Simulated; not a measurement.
# Atoms in AlIr

AlIr (space group Pm3̄m, No. 221), a = 2.989 Å. This is the relaxed structure, by PBEsol.

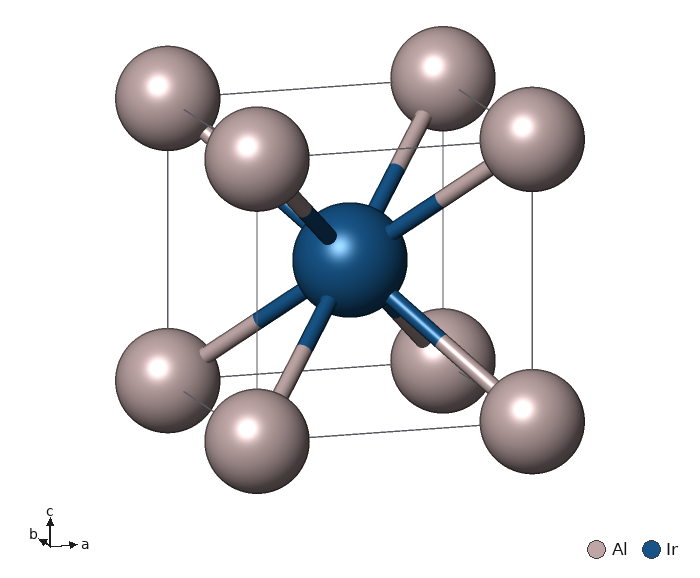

Thin lines mark the conventional cell.

Around each Al lie eight Ir, at the corners of a regular cube, 2.59 Å away. Each Ir has eight Al and six Ir neighbours, eight at 2.59 Å and six at 2.99 Å.

With 1 formula unit in a cell of 26.7 Å³ the density is 13.63 g/cm³. The run says nothing on whether this crystal structure is the stable one.
